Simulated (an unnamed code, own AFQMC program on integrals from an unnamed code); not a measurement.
# B₂H+ (singlet): AFQMC on the coupled-cluster ladder, cc-pVDZ, part 2 of 3

unnamed code, Gaussian basis, and an in-house AFQMC program on its integrals; all values are calculated; cc-pVDZ, frozen cores.

### Step 16. PBE (unrestricted)

in.yaml

```yaml
crystal:
  periodic: [false, false, false]
  atoms:
    - {symbol: B, position_ang: [0.000000, 0.000000, 0.115089]}
    - {symbol: B, position_ang: [0.000000, 0.000000, -1.407623]}
    - {symbol: H, position_ang: [0.000000, 0.000000, 1.292533]}
basis:
  gaussian: {orbitals: def2-TZVP}
total_charge: 1
magnetization: {spin_polarized: true, initial_magnetization: 0}
hamiltonian: {xc: {name: PBE}}
output: {orbitals: {seedname: orbitals}}
```

Started as:

```
$ dft run in.yaml --threads 1 --pin off --events-out ev --progress --plain --max-ram 5632MiB --backend cpu
```

What it wrote (excerpt; [...] marks lines left out):

```text
Functional definition: PBE
  name "PBE"
  cite "Perdew, Burke & Ernzerhof, Phys. Rev. Lett. 77, 3865 (1996) doi:10.1103/PhysRevLett.77.3865"
  parent pbe
[...]
382 factors; their error is unknown
[...]
mean field -1350.95710293 eV, -49.6467578211 hartree, gradient 1.2e-5 eV, S^2 1.003398; 15 other end points of the search recorded, 0 dependent functions left out
reference -1350.95714417 eV, -49.6467593366 hartree; 5, 5 occupied and 63, 63 virtual orbitals, 382 factors
Total energy: -1350.95714417 eV, -49.6467593366 hartree
```

It took 5.5 s on 1 thread of AMD EPYC 7R13 (Zen 3), shared host; peak memory 1.5 GiB.

From the report: ⟨S²⟩ of the determinant 1.003 (pure singlet: 0.00). The determinant is far from a pure spin state, so its energy mixes those of several spin states (harmless only where they are near-degenerate, as at dissociation).

### Step 17. r2SCAN (unrestricted)

in.yaml: that of step 16 with these lines changed.

```diff
@@ -10,3 +10,2 @@
 magnetization: {spin_polarized: true, initial_magnetization: 0}
-hamiltonian: {xc: {name: PBE}}
-output: {orbitals: {seedname: orbitals}}
+hamiltonian: {xc: {name: r2SCAN}}
```

The command is unchanged.

What it wrote (excerpt; [...] marks lines left out):

```text
Functional definition: r2SCAN
  name "r2SCAN"
  cite "Furness, Kaplan, Ning, Perdew & Sun, J. Phys. Chem. Lett. 11, 8208 (2020) doi:10.1021/acs.jpclett.0c02405"
  cite "Furness, Kaplan, Ning, Perdew & Sun, J. Phys. Chem. Lett. 11, 9248 (2020) doi:10.1021/acs.jpclett.0c03077"
  parent r2scan
[...]
382 factors; their error is unknown
[...]
mean field -1352.50603303 eV, -49.7036799522 hartree, gradient 5.8e-6 eV, S^2 1.007218; 13 other end points of the search recorded, 0 dependent functions left out
reference -1352.50604906 eV, -49.7036805416 hartree; 5, 5 occupied and 63, 63 virtual orbitals, 382 factors
Total energy: -1352.50604906 eV, -49.7036805416 hartree
```

Run time: 11 s. Hardware: 1 thread of AMD EPYC 7R13 (Zen 3), shared host; peak memory 1.5 GiB.

From the report: ⟨S²⟩ of the determinant 1.007 (pure singlet: 0.00). The determinant is far from a pure spin state, so its energy mixes those of several spin states (harmless only where they are near-degenerate, as at dissociation).

### Step 18. PBE0 (unrestricted)

in.yaml: that of step 17 with these lines changed.

```diff
@@ -10,2 +10,3 @@
 magnetization: {spin_polarized: true, initial_magnetization: 0}
-hamiltonian: {xc: {name: r2SCAN}}
+hamiltonian: {xc: {name: PBE0}}
+output: {orbitals: {seedname: orbitals}}
```

The command is unchanged.

What it wrote (excerpt; [...] marks lines left out):

```text
Functional definition: PBE0
  name "PBE0"
  cite "Adamo & Barone, J. Chem. Phys. 110, 6158 (1999) doi:10.1063/1.478522"
  cite "Perdew, Burke & Ernzerhof, Phys. Rev. Lett. 77, 3865 (1996) doi:10.1103/PhysRevLett.77.3865"
  parent pbe
[...]
382 factors; their error is unknown
[...]
mean field -1351.41966268 eV, -49.6637565782 hartree, gradient 2.5e-6 eV, S^2 1.004235; 7 other end points of the search recorded, 0 dependent functions left out
reference -1351.41969404 eV, -49.6637577308 hartree; 5, 5 occupied and 63, 63 virtual orbitals, 382 factors
Total energy: -1351.41969404 eV, -49.6637577308 hartree
```

Wall time 3 s (1 thread of AMD EPYC 7R13 (Zen 3), shared host); peak memory 1.5 GiB.

From the report: ⟨S²⟩ of the determinant 1.004 (pure singlet: 0.00). The determinant is far from a pure spin state, so its energy mixes those of several spin states (harmless only where they are near-degenerate, as at dissociation).

### Step 19. B3LYP (unrestricted)

in.yaml: that of step 18 with these lines changed.

```diff
@@ -10,3 +10,2 @@
 magnetization: {spin_polarized: true, initial_magnetization: 0}
-hamiltonian: {xc: {name: PBE0}}
-output: {orbitals: {seedname: orbitals}}
+hamiltonian: {xc: {name: B3LYP}}
```

Same command.

What it wrote (excerpt; [...] marks lines left out):

```text
Functional definition: B3LYP
  name "B3LYP"
  cite "Stephens, Devlin, Chabalowski & Frisch, J. Phys. Chem. 98, 11623 (1994) doi:10.1021/j100096a001"
  cite "Becke, Phys. Rev. A 38, 3098 (1988) doi:10.1103/PhysRevA.38.3098"
  cite "Lee, Yang & Parr, Phys. Rev. B 37, 785 (1988) doi:10.1103/PhysRevB.37.785"
  cite "Vosko, Wilk & Nusair, Can. J. Phys. 58, 1200 (1980) doi:10.1139/p80-159"
[...]
382 factors; their error is unknown
[...]
mean field -1353.78028913 eV, -49.7505080002 hartree, gradient 6.1e-6 eV, S^2 1.003073; 7 other end points of the search recorded, 0 dependent functions left out
reference -1353.78048974 eV, -49.7505153726 hartree; 5, 5 occupied and 63, 63 virtual orbitals, 382 factors
Total energy: -1353.78048974 eV, -49.7505153726 hartree
```

It took 3.2 s on 1 thread of AMD EPYC 7R13 (Zen 3), shared host; peak memory 1.5 GiB.

From the report: ⟨S²⟩ of the determinant 1.003 (pure singlet: 0.00). The determinant is far from a pure spin state, so its energy mixes those of several spin states (harmless only where they are near-degenerate, as at dissociation).

### Step 20. wB97M-V (unrestricted)

in.yaml: that of step 19 with these lines changed.

```diff
@@ -10,2 +10,3 @@
 magnetization: {spin_polarized: true, initial_magnetization: 0}
-hamiltonian: {xc: {name: B3LYP}}
+hamiltonian: {xc: {name: wB97M-V}}
+output: {orbitals: {seedname: orbitals}}
```

The command is unchanged.

What it wrote (excerpt; [...] marks lines left out):

```text
Functional definition: wB97M-V
  name "wB97M-V"
  cite "Mardirossian & Head-Gordon, J. Chem. Phys. 144, 214110 (2016) doi:10.1063/1.4952647"
  cite "Becke, J. Chem. Phys. 107, 8554 (1997) doi:10.1063/1.475007"
  cite "Vydrov & Van Voorhis, J. Chem. Phys. 133, 244103 (2010) doi:10.1063/1.3521275"
  # Of w^i u^j: cxij and so on, Table III.
[...]
  gx(w, u) = 1 - cx + cx01*u + cx10*w
[...]
      + integral(e_c_pw_mod_opposite_spin*gos(b97_w_opposite, b97_u_opposite)) + vv10(b, c)
382 factors; their error is unknown
113 factors; integrals over basis functions are off by at most 3.2e-5 eV
[...]
mean field -1352.70027409 eV, -49.7108181797 hartree, gradient 7.0e-6 eV, S^2 1.001126; 8 other end points of the search recorded, 0 dependent functions left out
reference -1352.70031697 eV, -49.7108197554 hartree; 5, 5 occupied and 63, 63 virtual orbitals, 382 factors
Total energy: -1352.70031697 eV, -49.7108197554 hartree
```

Wall time 8.5 s (1 thread of AMD EPYC 7R13 (Zen 3), shared host); peak memory 1.5 GiB.

From the report: ⟨S²⟩ of the determinant 1.001 (pure singlet: 0.00). The determinant is far from a pure spin state, so its energy mixes those of several spin states (harmless only where they are near-degenerate, as at dissociation).

### Step 21. B2PLYP (unrestricted)

in.yaml: that of step 20 with these lines changed.

```diff
@@ -10,3 +10,3 @@
 magnetization: {spin_polarized: true, initial_magnetization: 0}
-hamiltonian: {xc: {name: wB97M-V}}
-output: {orbitals: {seedname: orbitals}}
+hamiltonian: {xc: {name: B2PLYP}}
+correlation: {electrons: outside_noble_gas}
```

Same command.

What it wrote (excerpt; [...] marks lines left out):

```text
Functional definition: B2PLYP
  name "B2PLYP"
  cite "Grimme, J. Chem. Phys. 124, 034108 (2006) doi:10.1063/1.2148954"
  cite "Becke, Phys. Rev. A 38, 3098 (1988) doi:10.1103/PhysRevA.38.3098"
  cite "Lee, Yang & Parr, Phys. Rev. B 37, 785 (1988) doi:10.1103/PhysRevB.37.785"
[...]
442 factors; integrals over basis functions are off by at most 7.6e-4 eV
[...]
mean field -1351.22880777 eV, -49.6567427899 hartree, gradient 2.8e-6 eV, S^2 1.004906; 12 other end points of the search recorded, 0 dependent functions left out
2 core orbitals not correlated: weight in the atoms' cores, before any rotation towards them, 1.000 or more for the frozen orbitals, at most 0.000 for the correlated occupied ones
reference -1351.22893457 eV, -49.6567474496 hartree; 3, 3 occupied and 63, 63 virtual orbitals, 442 factors
second order -3.25541920 eV of doubles, -0.00000000 eV of singles
Total energy: -1352.10789776 eV, -49.6890487509 hartree
```

It took 3.6 s on 1 thread of AMD EPYC 7R13 (Zen 3), shared host; peak memory 1.5 GiB.

From the report: ⟨S²⟩ of the determinant 1.005 (pure singlet: 0.00). The determinant is far from a pure spin state, so its energy mixes those of several spin states (harmless only where they are near-degenerate, as at dissociation).

### Step 22. Phaseless AFQMC, CISD trial on RHF

It reads the integrals that the CCSD(T) run on this determinant wrote.

Started as:

```
$ afqmc ham --method phaseless --trial cisd --walkers 4000 --populations 20 --least-time 60 --time-step 0.005 --steps-per-block 50 --equilibration-blocks 28 --max-blocks 4000 --target-error 0.00015 --factor-cut 1e-05 --seed 5530 --release-times 0.24,0.51,0.99,1.62,2.4 --release-step 0.03 --release-every 3 --taylor-order 6
```

What it wrote:

```text
orbitals 31  electrons 3 3  factors 232 of 308
reference energy -49.38068922 Eh
CCSD correlation -0.14033587 Eh in 15 cycles, weight of the determinant in the CISD state 0.7782
energy of the start -49.521011 Eh
 block  time / (1/Eh)  mean weight  energy / Eh
     1     0.250  0.9999  -49.519644
     2     0.500  1.0000  -49.519725
     3     0.750  0.9998  -49.520204
     4     1.000  0.9999  -49.520795
     5     1.250  0.9999  -49.521235
     6     1.500  0.9998  -49.521690
     7     1.750  0.9999  -49.522001
     8     2.000  1.0000  -49.522361
     9     2.250  1.0001  -49.522662
    10     2.500  0.9998  -49.523085
    11     2.750  0.9998  -49.523173
    16     4.000  1.0001  -49.523750
    21     5.250  1.0000  -49.524193
    26     6.500  1.0001  -49.524314
    31     7.750  1.0002  -49.524713
    36     9.000  1.0003  -49.526460
    41    10.250  1.0003  -49.526740
    46    11.500  0.9996  -49.526607
    51    12.750  0.9998  -49.527328
    56    14.000  0.9999  -49.528381
    61    15.250  1.0002  -49.529777
    66    16.500  0.9999  -49.530181
    71    17.750  0.9997  -49.531155
    76    19.000  1.0000  -49.531491
    81    20.250  1.0003  -49.530932
    86    21.500  0.9996  -49.530689
    91    22.750  0.9999  -49.531524
    96    24.000  1.0002  -49.531324
   101    25.250  0.9997  -49.531374
   106    26.500  0.9996  -49.531920
   111    27.750  1.0000  -49.533315
   116    29.000  0.9998  -49.532773
   121    30.250  1.0003  -49.532556
   126    31.500  0.9998  -49.532301
   131    32.750  0.9997  -49.532920
   136    34.000  0.9997  -49.533528
   141    35.250  1.0000  -49.531161
   146    36.500  0.9996  -49.532512
   151    37.750  1.0000  -49.532366
   156    39.000  1.0000  -49.534036
   161    40.250  1.0001  -49.533018
   166    41.500  0.9998  -49.531185
   171    42.750  0.9999  -49.532362
   176    44.000  1.0006  -49.532436
   181    45.250  1.0002  -49.531930
   186    46.500  1.0000  -49.532732
   191    47.750  1.0001  -49.532617
   196    49.000  0.9996  -49.531681
   201    50.250  0.9998  -49.530585
   206    51.500  0.9997  -49.533082
error from the spread of 20 populations
released: time / (1/Eh)  energy / Eh  error  mean overlap
  0.24  -49.531888  0.000140  0.9996
  0.51  -49.532353  0.000155  0.9995
  0.99  -49.532775  0.000177  1.0027
  1.62  -49.532785  0.000197  1.0076
  2.40  -49.532904  0.000699  1.0100
energy -49.531349 +/- 0.000147 Eh
```

Energy -1347.8167 ± 0.0040 eV. The run doesn't count as converged. Caveats: constraint bias not in the error; halves of the run differ.

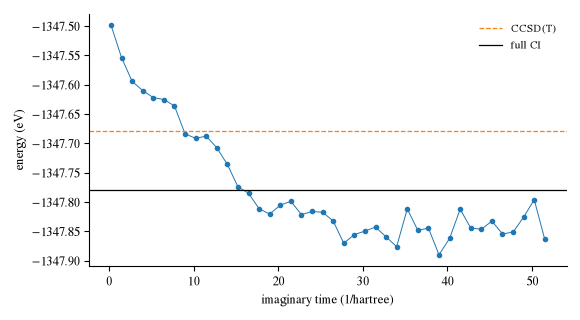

Block energies along the walk.

### Step 23. Phaseless AFQMC, single-determinant trial on RHF (settings varied)

It reads the integrals that the CCSD(T) run on this determinant wrote.

Started as:

```
$ afqmc ham --method phaseless --trial hf --walkers 20 --populations 1 --least-time 40 --time-step 0.005 --steps-per-block 50 --equilibration-blocks 40 --max-blocks 160 --target-error 0.00058 --factor-cut 1e-05 --seed 6039 --release-times 0.2,0.4 --release-step 0.05 --release-every 4 --taylor-order 6
```

What it wrote:

```text
orbitals 31  electrons 3 3  factors 232 of 308
reference energy -49.38068922 Eh
CCSD correlation -0.14033587 Eh in 15 cycles, weight of the determinant in the CISD state 0.7782
energy of the start -49.380689 Eh
 block  time / (1/Eh)  mean weight  energy / Eh
     1     0.250  0.9993  -49.421731
     2     0.500  1.0017  -49.449857
     3     0.750  1.0003  -49.459966
     4     1.000  0.9998  -49.465068
     5     1.250  1.0028  -49.465275
     6     1.500  1.0014  -49.479534
     7     1.750  0.9997  -49.495323
     8     2.000  1.0006  -49.515836
     9     2.250  1.0000  -49.540688
    10     2.500  0.9994  -49.535742
    11     2.750  1.0027  -49.498147
    16     4.000  0.9994  -49.494563
    21     5.250  0.9976  -49.461659
    26     6.500  1.0007  -49.536144
    31     7.750  1.0024  -49.586570
    36     9.000  1.0009  -49.551021
    41    10.250  0.9962  -49.514746
    46    11.500  0.9939  -49.791604
    51    12.750  0.9949  -49.505343
    56    14.000  0.9997  -49.577513
    61    15.250  0.9981  -49.501211
    66    16.500  1.0036  -49.548914
    71    17.750  1.0036  -49.552407
    76    19.000  1.0036  -49.523402
    81    20.250  1.0031  -49.513083
    86    21.500  0.9987  -49.607312
    91    22.750  1.0001  -49.503674
    96    24.000  0.9973  -49.548741
   101    25.250  1.0017  -49.497613
   106    26.500  1.0037  -49.510601
   111    27.750  1.0012  -49.527730
   116    29.000  0.9991  -49.505403
   121    30.250  1.0069  -49.758027
   126    31.500  1.0041  -49.559591
   131    32.750  1.0011  -49.550019
   136    34.000  1.0007  -49.581184
   141    35.250  0.9973  -49.649777
   146    36.500  1.0063  -49.527684
   151    37.750  1.0010  -49.533299
   156    39.000  1.0011  -49.565903
   161    40.250  0.9923  -49.514429
   166    41.500  1.0050  -49.538039
   171    42.750  1.0004  -49.540716
   176    44.000  1.0024  -49.524649
   181    45.250  1.0035  -49.514014
   186    46.500  0.9993  -49.480094
   191    47.750  0.9986  -49.531072
   196    49.000  0.9987  -49.506405
blocks merged  error / Eh  count
     1  0.004516  160
     2  0.005452  80
     4  0.006234  40
     8  0.007003  20
    16  0.008341  10
released: time / (1/Eh)  energy / Eh  error  mean overlap
  0.20  -49.544463  0.010560  1.0063
  0.40  -49.543853  0.009893  1.0328
energy -49.547249 +/- 0.007003 Eh
```

Energy -1348.2493 ± 0.1906 eV. The run doesn't count as converged. Caveats: constraint bias not in the error; error above the target.

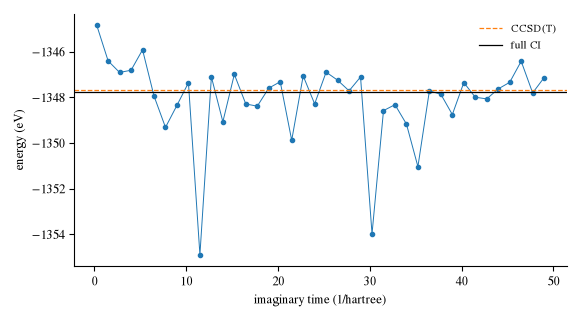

Block energies along the walk.

### Step 24. Free-projection AFQMC, first-order trial on RHF (settings varied)

It reads the integrals that the CCSD(T) run on this determinant wrote.

Started as:

```
$ afqmc ham --method free --trial mp1 --walkers 200 --time-step 0.02 --max-blocks 120 --target-error 0.00058 --factor-cut 1e-05 --seed 6657 --times 0.0,0.4,0.8,1.6,2.4 --taylor-order 4
```

What it wrote:

```text
orbitals 31  electrons 3 3  factors 232 of 308
reference energy -49.38068922 Eh
CCSD correlation -0.14033587 Eh in 15 cycles, weight of the determinant in the CISD state 0.7782
repeat  energy at the last time / Eh  error
    10  -49.523866  0.001248
    20  -49.525795  0.001078
    30  -49.524894  0.000850
    40  -49.524807  0.000663
    50  -49.524888  0.000557
time / (1/Eh)  energy / Eh  error  mean overlap
  0.00  -49.520969  0.000405  1.0915
  0.40  -49.523029  0.000444  1.0865
  0.80  -49.523868  0.000481  1.0854
  1.60  -49.524052  0.000538  1.0955
  2.40  -49.524932  0.000548  1.0876
energy -49.524932 +/- 0.000548 Eh
```

Energy -1347.6421 ± 0.0149 eV. Caveats: remainder of the start not in the error.

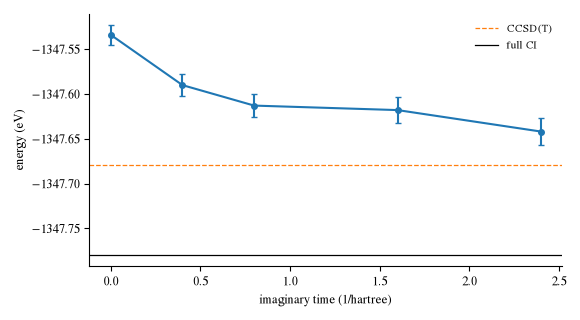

Energy against projection time, with error bars.

### Step 25. UHF

in.yaml: that of step 21 with these lines changed.

```diff
@@ -7,6 +7,6 @@
 basis:
-  gaussian: {orbitals: def2-TZVP}
+  gaussian: {orbitals: cc-pVDZ}
 total_charge: 1
 magnetization: {spin_polarized: true, initial_magnetization: 0}
-hamiltonian: {xc: {name: B2PLYP}}
-correlation: {electrons: outside_noble_gas}
+hamiltonian: {xc: hf}
+output: {orbitals: {seedname: orbitals}}
```

Started as:

```
$ dft run in.yaml --threads 1 --pin off --events-out ev --progress --plain --max-ram 16896MiB --backend cuda --devices 0, --max-vram 18GiB
```

What it wrote (excerpt; [...] marks lines left out):

```text
Functional definition: HF
  name "HF"
  cite "Fock, Z. Phys. 61, 126 (1930) doi:10.1007/BF01340294"
  parent pbe
[...]
308 factors; integrals over basis functions are off by at most 1.3e-3 eV
[...]
mean field -1345.81067001 eV, -49.4576298996 hartree, gradient 1.7e-5 eV, S^2 1.007448; 7 other end points of the search recorded, 0 dependent functions left out
reference -1345.81067001 eV, -49.4576298996 hartree; 5, 5 occupied and 28, 28 virtual orbitals, 308 factors
Total energy: -1345.81067001 eV, -49.4576298996 hartree
```

Wall time 4.7 s (1 × NVIDIA H100 80GB HBM3 with 1 thread of AMD EPYC 7R13 (Zen 3), shared host); peak host memory 1.5 GiB.

From the report: ⟨S²⟩ of the determinant 1.007 (pure singlet: 0.00). The determinant is far from a pure spin state, so its energy mixes those of several spin states (harmless only where they are near-degenerate, as at dissociation).

### Step 26. CCSD(T) on UHF

in.yaml: that of step 25 with these lines changed.

```diff
@@ -10,3 +10,2 @@
 magnetization: {spin_polarized: true, initial_magnetization: 0}
-hamiltonian: {xc: hf}
-output: {orbitals: {seedname: orbitals}}
+correlation: {method: ccsd_t, electrons: outside_noble_gas, hamiltonian_folder: ham}
```

The command is unchanged.

What it wrote (excerpt; [...] marks lines left out):

```text
Functional definition: HF
  name "HF"
  cite "Fock, Z. Phys. 61, 126 (1930) doi:10.1007/BF01340294"
  parent pbe
[...]
308 factors; integrals over basis functions are off by at most 1.3e-3 eV
[...]
mean field -1345.81067001 eV, -49.4576298996 hartree, gradient 1.4e-6 eV, S^2 1.007448; 21 other end points of the search recorded, 0 dependent functions left out
determinant -1345.81067001 eV, -49.4576298996 hartree, with singles and doubles -1348.74149484 eV, -49.5653357256 hartree
[...]
second order -2.08407013 eV of doubles, -0.00000000 eV of singles
cycle   1  -2.91779927 eV  change   -1.3e-1 eV  update   1.9e-2
[...]
cycle  13  -2.98422115 eV  change   -5.5e-6 eV  update   6.8e-6
perturbative correction -0.15860841 eV, -0.0058287516 hartree
WARN: the results are in doubt because among natural orbitals full CI differs from the method by +1.004 eV
Total energy: -1348.95349957 eV, -49.5731267555 hartree
In doubt: among natural orbitals full CI differs from the method by +1.004 eV
```

Run time: 21 s. Hardware: 1 × NVIDIA H100 80GB HBM3 with 1 thread of AMD EPYC 7R13 (Zen 3), shared host; peak host memory 1.5 GiB.

From the report: ⟨S²⟩ of the determinant 1.007 (pure singlet: 0.00); correlation -3.1428 eV; T1 0.021; largest double amplitude 0.35. The determinant is far from a pure spin state, so its energy mixes those of several spin states (harmless only where they are near-degenerate, as at dissociation). The program marks this result as in doubt; its last lines say why.

This run also writes the integrals to the folder ham.

### Step 27. Full CI in the symmetry of the determinant

in.yaml

```yaml
crystal:
  periodic: [false, false, false]
  atoms:
    - {symbol: B, position_ang: [0.000000, 0.000000, 0.115089]}
    - {symbol: B, position_ang: [0.000000, 0.000000, -1.407623]}
    - {symbol: H, position_ang: [0.000000, 0.000000, 1.292533]}
basis:
  gaussian: {orbitals: cc-pVDZ, occupation: {up: {"A1": 4, "B2": 1}, down: {"A1": 5}}}
total_charge: 1
correlation: {method: fci, electrons: outside_noble_gas}
```

The command is unchanged.

What it wrote:

```text
Functional definition: HF
  name "HF"
  cite "Fock, Z. Phys. 61, 126 (1930) doi:10.1007/BF01340294"
  parent pbe
  exchange = exact_x
  correlation = 0
564 factors; integrals over basis functions are off by at most 1.7e-7 eV
Error: restricted determinants cannot hold 4 alpha and 5 beta electrons in irrep 0 (counted from 0)
```

Run time: 2.1 s. Hardware: 1 × NVIDIA H100 80GB HBM3 with 1 thread of AMD EPYC 7R13 (Zen 3), shared host; peak host memory 1.5 GiB.

The run was refused; it gives no energy for the table.

[end of part 2 of 3]
